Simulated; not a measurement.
# In on the Ga site in GaN: how the atoms around it move

In on the Ga site in GaN, a crystal with space group P6₃mc: charge state +1, in a supercell of 72 atoms whose total spin moment was set to 1 μB. The atoms were relaxed with r²SCAN.

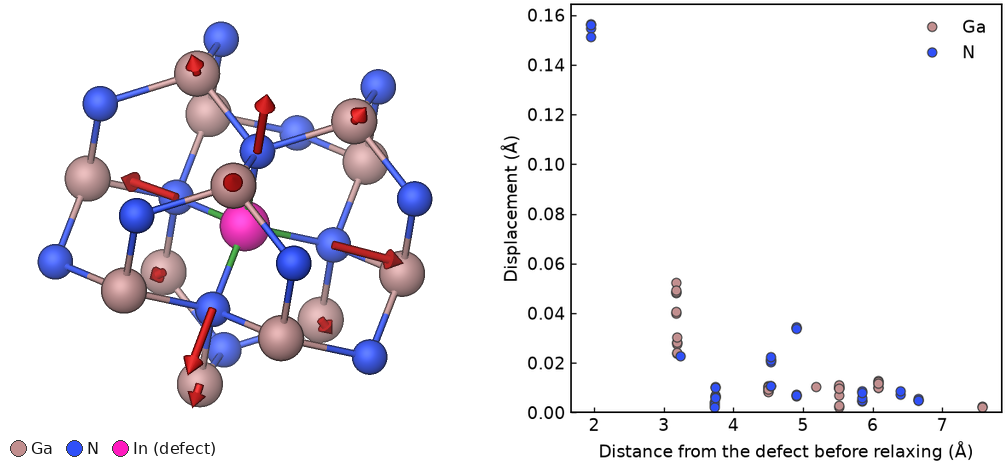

Left: the surroundings of the defect before relaxing, with arrows 10 times as long as the displacements. Right: how far each other atom moves.

The nearest neighbours of the In atom are four N. Their distance from it grows from 1.95 to 2.10 Å on average. The largest displacement of another atom is 0.16 Å; beyond 4.8 Å, half the shortest distance between a defect and its periodic image, no atom moves by more than 0.04 Å.

Cost of the run (relaxation of atoms, r2SCAN, spin-polarised, InGa35N36, 72 atoms, charge +1, k-mesh 1×1×1, cutoff 500 eV): 4.7 min of wall time on 8 threads of Arm Neoverse V1, shared host.
